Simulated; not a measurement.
# Sr2TaGaO6 (I4/m): a sound gap and some common mistakes

A sound r2SCAN run on Sr2TaGaO6 (I4/m) is set beside faulty ones.

Main program and level: unnamed code; DFT, r2SCAN, plane waves, PAW; PAW set soft_1.

## 1. Set-up

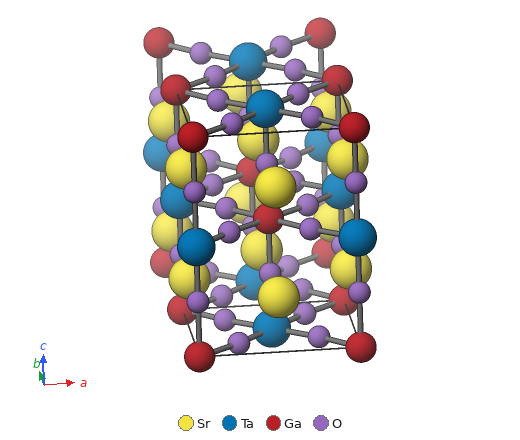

The cell as given, slightly off an axis (strontium yellow, tantalum blue, gallium red, oxygen purple). 1×2×1 cells are drawn. This picture shows the conventional cell, with its axes. Some periodic images of atoms are drawn too.

Coordinates:

```cif
data_structure
_symmetry_space_group_name_H-M 'I4/m'
_symmetry_Int_Tables_number 87
_cell_length_a 5.5754
_cell_length_b 5.5754
_cell_length_c 7.8949
_cell_angle_alpha 90.000
_cell_angle_beta 90.000
_cell_angle_gamma 90.000
_cell_volume 245.41
loop_
_atom_site_label
_atom_site_type_symbol
_atom_site_symmetry_multiplicity
_atom_site_Wyckoff_symbol
_atom_site_fract_x
_atom_site_fract_y
_atom_site_fract_z
_atom_site_occupancy
Sr1 Sr 4 d 0.00000 0.50000 0.25000 1
Ta1 Ta 2 b 0.50000 0.50000 0.00000 1
Ga1 Ga 2 a 0.00000 0.00000 0.00000 1
O1 O 4 e 0.00000 0.00000 0.24990 1
O2 O 8 h 0.26710 0.23270 0.00000 1
```

The cell and positions come from the Crystallography Open Database and are kept as given unless a step says otherwise. Spin-orbit coupling is left out unless a step names it.

## 2. The sound run: r2SCAN bands

Levels along a band path, at the cheap level, show where the edges lie and whether the meshes to come will hold them.

File input.yaml:

```yaml
crystal:
  lattice:
    - [-2.787695, 2.787695, 3.94745]
    - [2.787695, -2.787695, 3.94745]
    - [2.787695, 2.787695, -3.94745]
  atoms:
    - { symbol: Sr, position: [0.75, 0.25, 0.5] }
    - { symbol: Sr, position: [0.25, 0.75, 0.5] }
    - { symbol: Ta, position: [0.5, 0.5, 0.0] }
    - { symbol: Ga, position: [0.0, 0.0, 0.0] }
    - { symbol: O, position: [0.2499, 0.2499, 0.0] }
    - { symbol: O, position: [0.7501, 0.7501, 0.0] }
    - { symbol: O, position: [0.2327, 0.2671, 0.4998] }
    - { symbol: O, position: [0.2671, 0.7673, 0.0344] }
    - { symbol: O, position: [0.7673, 0.7329, 0.5002] }
    - { symbol: O, position: [0.7329, 0.2327, 0.9656] }
kpoints:
  mp_grid: { grid: [6, 6, 6] }
  band_path:
    path:
      - [[0.0, 0.0, 0.0], [0.0, 0.0, 0.5], [0.25, 0.25, 0.25], [0.0, 0.5, 0.0], [0.0, 0.0, 0.0], [0.5, 0.5, -0.5], [0.37468013, 0.62531987, -0.37468013]]
      - [[-0.37468013, 0.37468013, 0.37468013], [0.0, 0.0, 0.0]]
      - [[0.0, 0.0, 0.5], [-0.24936026, 0.24936026, 0.5]]
      - [[0.5, 0.5, -0.24936026], [0.5, 0.5, -0.5]]
    npoints: 10
hamiltonian:
  xc: r2scan
  pseudopotentials: { kind: paw, paw: { folder: soft_1 } }
scf:
  occupations: { method: fermi_dirac, width: 0.02 }
  n_extra_bands: 7
output:
  eigenvalues: true
  forces: true
  stress: true
```

Started as:

```
> dft run input.yaml --threads 24 --pin off --max-ram 82944MiB --backend cuda --events-out ev --progress --plain --runs-dir out --devices 1 --max-vram 78GiB
```

Numbers of over 12 decimals in the logs are rounded to 6 here.

What it wrote:

```text
scf.n_extra_bands = 7 over 41 filled bands (N_el = 82.0): the run solves 48 bands
GPUs: using 1 of 1 available (devices: 1).
Engine: dft, aarch64-unknown-linux-gnu
Pseudopotentials: kind: paw
Pseudopotential: Sr, paw, valence charge 10, recommended cutoff 500 eV (meta_gga), soft_1/Sr.paw
Pseudopotential: Ta, paw, valence charge 13, recommended cutoff 500 eV (meta_gga), soft_1/Ta.paw
Pseudopotential: Ga, paw, valence charge 13, recommended cutoff 500 eV (meta_gga), soft_1/Ga.paw
Pseudopotential: O, paw, valence charge 6, recommended cutoff 500 eV (meta_gga), soft_1/O.paw
Functional definition: r2SCAN
  parameter k0 = 0.174
  parameter k1 = 0.065
  parameter a1 = 4.9479
  exchange = r2scan_x(k0 = k0, k1 = k1, a1 = a1)
  correlation = r2scan_c
concurrent solve slots: 18 of 24 are kept, ahead of what memory takes: no pass of the eigensolver takes more rounds on 18
device memory: the entry about to start is reckoned to put 11.2 GiB on a device that reports 159.4 GiB free (of which the cap on the GPU budget leaves the run 78.0 GiB)
GPU FFT provider: cuFFT
GPU libraries: cuBLAS 13.8.1, cuFFT 12.4.0, cuSOLVER 12.3.2
GPU matrix products: emulated (plane waves: as basis.precision tells), large ones in fixed point in workspaces of 1.00 GiB
Crystal: 10 atoms, lattice volume = 122.706 Å³
Basis set: ecut = 500 eV, 3119 PW (Γ), exchange–correlation on 180×180×180 points (64 copies of the dense FFT grid, shifted against one another)
Bands: 48, of which v1, the nominal top of the filled ones, is band 41 counted from 1 (40 counted from 0)
Symmetry: 8 space group operations
Space group: I4/m (ITA 87), of the structure as read, at distance tolerance 5.0e-5 Å
k-points: 36 of 216
Non-local potential: Sr, projectors of the file, l = 0: 3, l = 1: 2, l = 2: 2
Non-local potential: Ta, projectors of the file, l = 0: 3, l = 1: 2, l = 2: 2, l = 3: 1
Non-local potential: Ga, projectors of the file, l = 0: 2, l = 1: 2, l = 2: 3, l = 3: 1
Non-local potential: O, projectors of the file, l = 0: 2, l = 1: 2, l = 2: 1
PAW form: soft (Blöchl's): semilocal exchange-correlation on the pseudo side does not see the compensation charge
PAW frozen core: Sr, regenerated for the run's functional (the file was generated under x = pbe(κ = 0.804, μ = 0.219515), c = pbe(β = 0.066725))
PAW frozen core: Ta, regenerated for the run's functional (the file was generated under x = pbe(κ = 0.804, μ = 0.219515), c = pbe(β = 0.066725))
PAW frozen core: Ga, regenerated for the run's functional (the file was generated under x = pbe(κ = 0.804, μ = 0.219515), c = pbe(β = 0.066725))
PAW frozen core: O, regenerated for the run's functional (the file was generated under x = pbe(κ = 0.804, μ = 0.219515), c = pbe(β = 0.066725))
[...]
SCF iter   7: F=—  HF=-24272.171267 eV  |F-HF|=—  |Δ(HF+E_count)|=   4.82e-5  Δρ=1.07e-4  dr2=1.38e-5  dr2_τ=3.03e-6  ethr=1.28e-7  ⟨swp⟩=2.0  Hψ=2977  notcnv=0  defer=80
SCF iter   8: F=—  HF=-24272.171264 eV  |F-HF|=—  |Δ(HF+E_count)|=   2.75e-6  Δρ=2.55e-5  dr2=5.80e-7  dr2_τ=7.44e-8  ethr=1.69e-8  ⟨swp⟩=2.3  Hψ=2495  notcnv=0  defer=80
SCF iter   9: F=-24272.171265 eV  HF=-24272.171265 eV  |F-HF|=8.74e-9  |Δ(HF+E_count)|=   1.46e-7  Δρ=3.73e-6  dr2=9.79e-9  dr2_τ=4.53e-9  ethr=1.22e-10  ⟨swp⟩=17.0  Hψ=9194  notcnv=0
SCF 1 converged in 9 iterations: F = -24272.171265 eV  dr2 = 9.79e-9
[...]
device memory: the entry about to start is reckoned to put 7.4 GiB on a device that reports 157.2 GiB free (of which the cap on the GPU budget leaves the run 78.0 GiB)
NSCF: frozen V_eff on 94 k-points, pencils in batches of 32, up to order 212
SCF converged after 9 iterations
Free energy (F): -24272.171265 eV
Harris-Foulkes:  -24272.171265 eV  (|F-HF|=8.74e-9)
Internal energy: -24272.171265 eV  (E = F + TS)
E sigma→0 (E₀):  -24272.171265 eV
Fermi energy:    11.943024 eV
--- Per-component energies (eV) ---
  E_band       = -299.518110
  E_kinetic    = 1994.197488
  E_local      = -5132.360591  (includes V_loc(G=0)·N_el)
  E_nonlocal   = 683.922972
  E_hartree    = 2132.136749
  E_xc         = -1122.667893
  E_vxc        = -1276.009557  (∫ρ·V_xc dr)
  E_paw        = -16765.286957  (= ΣΔE_a)
  E_vpaw       = -906.394507  (= ΣTr[D̂ρ^β])
  E_aug_tail   = 0.001812  (compensation charges beyond the density's cutoff)
  E_vtau       = 72.852887  (kinetic-family band-sum trace: ∫τ·v_τ [+ j·A + Jᵃ·Aᵃ] dr)
  E_ewald      = -6060.221522
  E_core_change = -1.893322  (= ΣΔE_core)
  E_smearing   = -0.000000  (= −TS)
  E_closure    = -0.000000  (closes the sum)
  Σ components = -24272.171265   (vs F -24272.171265, Δ=0.00e0)
--- Forces (eV/Å), atoms counted from 1 ---
  atom   1  Sr     0.00000000     0.00000000     0.00000000
  atom   2  Sr    -0.00000000     0.00000000     0.00000000
  atom   3  Ta    -0.00000000    -0.00000000     0.00000000
  atom   4  Ga     0.00000000    -0.00000000     0.00000000
  atom   5  O      0.00000000     0.00000000    -0.00606413
  atom   6  O      0.00000000     0.00000000     0.00606413
  atom   7  O      0.03643107    -0.01935407    -0.00000000
  atom   8  O      0.01935407     0.03643107     0.00000000
  atom   9  O     -0.03643107     0.01935407    -0.00000000
  atom  10  O     -0.01935407    -0.03643107     0.00000000
  max |Σ_I F_I| component: 6.94e-18 eV/Å
--- Stress (GPa, compression-positive) ---
       -0.060987       0.000002       0.000000
       -0.000002      -0.060987       0.000000
        0.000000       0.000000       0.291443
  P = ⅓ Tr σ = 0.0565 GPa (0.565 kbar)
--- Band table (eV; the first three rows and the last of 36) ---
  k-point 0: bands = [... 37 lower, 9.0753, 9.5760, 9.6536, 9.6536, 14.2229, 14.2229, 14.2508, 15.6782, ... 3 higher]
  k-point 1: bands = [... 37 lower, 8.9229, 9.3481, 9.3708, 9.6403, 14.2606, 14.5157, 14.5269, 16.1106, ... 3 higher]
  k-point 2: bands = [... 37 lower, 8.5844, 8.8703, 8.8853, 9.6085, 14.3469, 15.0147, 15.0873, 16.1941, ... 3 higher]
  k-point 35: bands = [... 37 lower, 8.1342, 8.7272, 8.7272, 9.5656, 14.4075, 15.3807, 15.3807, 15.5896, ... 3 higher]
```

Elapsed: 2.2 s, on 1 × NVIDIA GB200 (shared by 2 runs) with 24 threads of Arm Neoverse V2, shared host; peak memory 1.2 GiB.

Numbers from this step:

```
pressure             : 0.05649 GPa
filled bands         : 41
gap                  : 4.569 eV
valence top at       : Γ
conduction bottom at : Γ
least direct gap     : 4.569 eV
```

The gap is direct, at Γ.

## 3. Faulty input 1

input.yaml, the sections that differ from step 2:

```yaml
kpoints:
  mp_grid: { grid: [3, 3, 3] }
# crystal, hamiltonian, scf, output: as in step 2
```

What it wrote:

```text
[...]
GPUs: using 1 of 1 available (devices: 1).
[...]
GPU FFT provider: cuFFT
GPU libraries: cuBLAS 13.8.1, cuFFT 12.4.0, cuSOLVER 12.3.2
[...]
Crystal: 10 atoms, lattice volume = 122.706 Å³
Basis set: ecut = 500 eV, 3119 PW (Γ), exchange–correlation on 180×180×180 points (64 copies of the dense FFT grid, shifted against one another)
Bands: 48, of which v1, the nominal top of the filled ones, is band 41 counted from 1 (40 counted from 0)
Symmetry: 8 space group operations
[...]
k-points: 6 of 27
[...]
GPU buffer pool allocated for 91125 grid points (all kernels)
[...]
SCF iter   1: F=—  HF=-24271.956825 eV  |F-HF|=—  |Δ(HF+E_count)|=         —  Δρ=7.09e-2  dr2=3.99e0  dr2_τ=5.49e-1  ethr=3.10e-3  ⟨swp⟩=11.8  Hψ=1506  notcnv=0
[...]
SCF iter   9: F=-24272.161083 eV  HF=-24272.161083 eV  |F-HF|=8.66e-9  |Δ(HF+E_count)|=   1.54e-7  Δρ=3.63e-6  dr2=8.60e-9  dr2_τ=3.84e-9  ethr=1.22e-10  ⟨swp⟩=16.7  Hψ=1493  notcnv=0
SCF 1 converged in 9 iterations: F = -24272.161083 eV  dr2 = 8.60e-9
[...]
SCF converged after 9 iterations
Free energy (F): -24272.161083 eV
[...]
Internal energy: -24272.161083 eV  (E = F + TS)
E sigma→0 (E₀):  -24272.161083 eV
Fermi energy:    11.940366 eV
[...]
--- Forces (eV/Å), atoms counted from 1 ---
  atom   1  Sr    -0.00000000    -0.00000000     0.00000000
  atom   2  Sr    -0.00000000    -0.00000000     0.00000000
  atom   3  Ta    -0.00000000     0.00000000    -0.00000000
  atom   4  Ga     0.00000000    -0.00000000     0.00000000
  atom   5  O     -0.00000000     0.00000000    -0.00256762
  atom   6  O     -0.00000000     0.00000000     0.00256762
  atom   7  O      0.04057866    -0.01868903    -0.00000000
  atom   8  O      0.01868903     0.04057866     0.00000000
  atom   9  O     -0.04057866     0.01868903    -0.00000000
  atom  10  O     -0.01868903    -0.04057866     0.00000000
  max |Σ_I F_I| component: 1.73e-17 eV/Å
--- Stress (GPa, compression-positive) ---
       -0.045751       0.000002       0.000000
       -0.000002      -0.045751       0.000000
        0.000000       0.000000       0.304093
  P = ⅓ Tr σ = 0.0709 GPa (0.709 kbar)
--- Band table (eV; the first three rows and the last of 6) ---
  k-point 0: bands = [... 37 lower, 9.0780, 9.5787, 9.6565, 9.6565, 14.2223, 14.2223, 14.2501, 15.6781, ... 3 higher]
  k-point 1: bands = [... 37 lower, 8.5869, 8.8729, 8.8879, 9.6113, 14.3461, 15.0144, 15.0869, 16.1945, ... 3 higher]
  k-point 2: bands = [... 37 lower, 9.1016, 9.1616, 9.1795, 9.3334, 14.5298, 14.5798, 14.6281, 16.8752, ... 3 higher]
  k-point 5: bands = [... 37 lower, 8.7061, 8.8186, 9.0002, 9.2308, 14.6180, 15.0474, 15.1252, 16.5600, ... 3 higher]
```

Run time: 1.5 s. Hardware: 1 × NVIDIA GB200 (shared by 2 runs) with 24 threads; peak memory 1.1 GiB; 3.1 s of CPU time.

It printed:

```
Fermi energy     : 11.94 eV
pressure         : 0.07086 GPa
gap              : 4.566 eV
least direct gap : 4.566 eV
```

What is wrong here?

The run ended normally, though the input holds a fault or crude settings.

The fault: gap read off a coarse mesh, no band path. The gap is then the least over a few points, which may miss the edges; the density is rough too. The gap by band count reads 4.57 eV against 4.57 eV.

## 4. Faulty input 2

Changes to input.yaml since step 3:

```diff
@@ -17,3 +17,14 @@
 kpoints:
-  mp_grid: { grid: [3, 3, 3] }
+  mp_grid: { grid: [6, 6, 6] }
+  band_path:
+    path:
+      - [0.0, 0.0, 0.0]
+      - [0.0, 0.0, 0.5]
+      - [0.25, 0.25, 0.25]
+      - [0.0, 0.5, 0.0]
+      - [0.5, 0.5, -0.5]
+      - [0.37468013, 0.62531987, -0.37468013]
+      - [-0.37468013, 0.37468013, 0.37468013]
+      - [-0.24936026, 0.24936026, 0.5]
+    npoints: 1
 hamiltonian:
@@ -22,4 +33,5 @@
 scf:
-  occupations: { method: fermi_dirac, width: 0.02 }
+  occupations: { method: fixed }
   n_extra_bands: 7
+  max_iter: 2
 output:
```

What it wrote:

```text
scf.n_extra_bands = 7 over 41 filled bands (N_el = 82.0): the run solves 48 bands
GPUs: using 1 of 1 available (devices: 1).
Engine: dft, aarch64-unknown-linux-gnu
Pseudopotentials: kind: paw
Pseudopotential: Sr, paw, valence charge 10, recommended cutoff 500 eV (meta_gga), soft_1/Sr.paw
Pseudopotential: Ta, paw, valence charge 13, recommended cutoff 500 eV (meta_gga), soft_1/Ta.paw
Pseudopotential: Ga, paw, valence charge 13, recommended cutoff 500 eV (meta_gga), soft_1/Ga.paw
Pseudopotential: O, paw, valence charge 6, recommended cutoff 500 eV (meta_gga), soft_1/O.paw
Functional definition: r2SCAN
  parameter k0 = 0.174
  parameter k1 = 0.065
  parameter a1 = 4.9479
  exchange = r2scan_x(k0 = k0, k1 = k1, a1 = a1)
  correlation = r2scan_c
concurrent solve slots: 18 of 24 are kept, ahead of what memory takes: no pass of the eigensolver takes more rounds on 18
device memory: the entry about to start is reckoned to put 11.2 GiB on a device that reports 160.4 GiB free (of which the cap on the GPU budget leaves the run 78.0 GiB)
GPU FFT provider: cuFFT
GPU libraries: cuBLAS 13.8.1, cuFFT 12.4.0, cuSOLVER 12.3.2
GPU matrix products: emulated (plane waves: as basis.precision tells), large ones in fixed point in workspaces of 1.00 GiB
Crystal: 10 atoms, lattice volume = 122.706 Å³
Basis set: ecut = 500 eV, 3119 PW (Γ), exchange–correlation on 180×180×180 points (64 copies of the dense FFT grid, shifted against one another)
Bands: 48, of which v1, the nominal top of the filled ones, is band 41 counted from 1 (40 counted from 0)
Symmetry: 8 space group operations
Space group: I4/m (ITA 87), of the structure as read, at distance tolerance 5.0e-5 Å
k-points: 36 of 216
Non-local potential: Sr, projectors of the file, l = 0: 3, l = 1: 2, l = 2: 2
Non-local potential: Ta, projectors of the file, l = 0: 3, l = 1: 2, l = 2: 2, l = 3: 1
Non-local potential: Ga, projectors of the file, l = 0: 2, l = 1: 2, l = 2: 3, l = 3: 1
Non-local potential: O, projectors of the file, l = 0: 2, l = 1: 2, l = 2: 1
PAW form: soft (Blöchl's): semilocal exchange-correlation on the pseudo side does not see the compensation charge
PAW frozen core: Sr, regenerated for the run's functional (the file was generated under x = pbe(κ = 0.804, μ = 0.219515), c = pbe(β = 0.066725))
PAW frozen core: Ta, regenerated for the run's functional (the file was generated under x = pbe(κ = 0.804, μ = 0.219515), c = pbe(β = 0.066725))
PAW frozen core: Ga, regenerated for the run's functional (the file was generated under x = pbe(κ = 0.804, μ = 0.219515), c = pbe(β = 0.066725))
PAW frozen core: O, regenerated for the run's functional (the file was generated under x = pbe(κ = 0.804, μ = 0.219515), c = pbe(β = 0.066725))
PAW one-centre angular grid: Sr, 302 points (default); XC on 160 Gauss nodes
PAW one-centre angular grid: Ta, 590 points (default); XC on 160 Gauss nodes
PAW one-centre angular grid: Ga, 590 points (default); XC on 160 Gauss nodes
PAW one-centre angular grid: O, 302 points (default); XC on 160 Gauss nodes
Initial density: superposition of atomic densities (chi_scale 0.1, normalization cell, long waves kept (reshape's long-wave potential 0.00 eV rms))
Initial wavefunctions: pseudopotential atomic-orbital guess
GPU buffer pool allocated for 91125 grid points (all kernels)
GPU transforms: local potential and band sums: pruned to the plane-wave sphere, on 45×45×45
Functional: x = r2scan, c = r2scan; τ floored in thin density (d = 2e-4 eV/Å³)
SCF iter   1: F=—  HF=-24271.982504 eV  |F-HF|=—  |Δ(HF+E_count)|=         —  Δρ=7.11e-2  dr2=4.03e0  dr2_τ=5.44e-1  ethr=3.10e-3  ⟨swp⟩=19.1  Hψ=23250  notcnv=0
preconditioner: auto → Resta (q_TF=auto, 2.551 Å⁻¹)  ε∞=4.3  [insulator: Δε(μ)=4.658 eV  Ē_g=15.402 eV  n_scr=26 (ndim 8)  ℏωp=28.0 eV  f_vac=0.000  ε∞_Penn≈4.3]
SCF iter   2: F=—  HF=-24272.208505 eV  |F-HF|=—  |Δ(HF+E_count)|=   2.26e-1  Δρ=3.86e-2  dr2=1.32e0  dr2_τ=5.51e-2  ethr=3.10e-3  ⟨swp⟩=13.4  Hψ=13998  notcnv=0
Error: did not converge after 2 iterations: dr2 = 1.32e0 (threshold 1.00e-7), under the density mixer `msr1`, which `scf.mixing.algorithm: auto` chose by the deck's other keys (type `scf.mixing.algorithm: msr1` to keep it); at k-index 0, counted from 0 in this SCF's own list of k-points, the highest band that the last eigensolve's fill by count filled, 9.611041 eV, and the lowest that it left empty, 14.261744 eV, lay [...]
```

Elapsed: 1.6 s, on 1 × NVIDIA GB200 (shared by 2 runs) with 24 threads; peak memory 1.1 GiB.

Q: What is the fault?

The run stopped without converging, so none of its numbers is a property of the system.

The program's message: “Error: did not converge after 2 iterations: dr2 = 1.32e0 (threshold 1.00e-7), under the density mixer `msr1`, which `scf.mixing.algorithm: auto` chose by the deck's other keys (type `scf.mixing.algori …”

The fault: too few SCF iterations. The loop ends before the density is self-consistent.

[end of part 1 of 2]

[Paths, hosts, dates, memory and timing lines, banners, echoed tables and standing remarks are left out of the program output.]

[Logs are printed without paths, hosts, clocks, repeated set-up lines and the standing remarks that a program may print on its own settings, such as how far it seeks lower states.]

[Runs of the session that timed out or met a known fault of the program may be left out.]

[Cells called generated may have been cut or substituted from an entry of the Crystallography Open Database or the Materials Project.]

[Hosts, paths, dates, database ids (printed as entryN), source tags and the programs' standing remarks are cut or masked in the printed files.]
